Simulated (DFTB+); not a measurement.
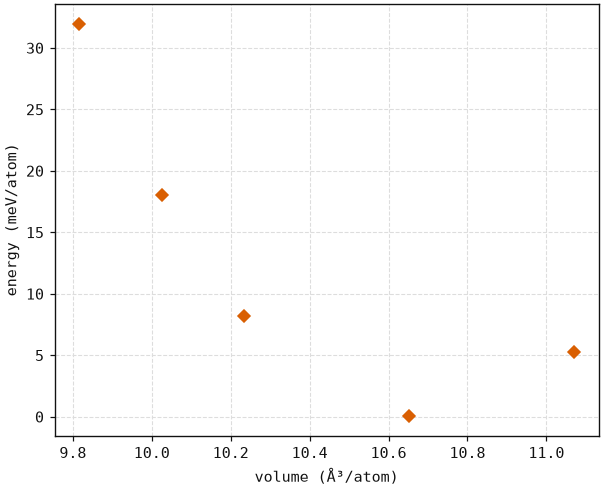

The picture above shows the energy against volume for NiO₂, space group P-3m1 (No. 164).

Cell as given: a = 2.799 Å, b = 2.799 Å, c = 4.618 Å, α = 90.00°, β = 90.00°, γ = 120.00°; 3 atoms.

Computed with DFTB+ 25.1: tight-binding or semiempirical theory, collinear spins; energies at scaled volumes of the given cell, shape and fractions fixed, counted from the fit's minimum, third-order Birch-Murnaghan fit. Level: GFN1-xTB, collinear spin.

```tsv
setting	value
k mesh	4×4×5
occupations	Fermi–Dirac
smearing width	0.05 eV
potentials	the method's own minimal valence basis
program settings	supercell 2,2,1, atoms in supercell 12
```

The points at volume 10.44 Å³/atom and 10.86 Å³/atom are left out of the plot. What values does the calculation give there?

| volume (Å³/atom) | energy (meV/atom) |
| --- | --- |
| 10.44 | 2.29 |
| 10.86 | 1.15 |

Note: older periodic electrostatics; shape and atomic fractions are frozen while scaling, which makes layered, chain and framework solids too stiff.

Run times: 8 timed runs behind this took 7.9 to 61 s of wall time each (median 8.9 s), on one thread of AMD EPYC 9R45 (Zen 5). Launch command: `dftb+ > dftb.out`. The hosts were shared with other jobs.
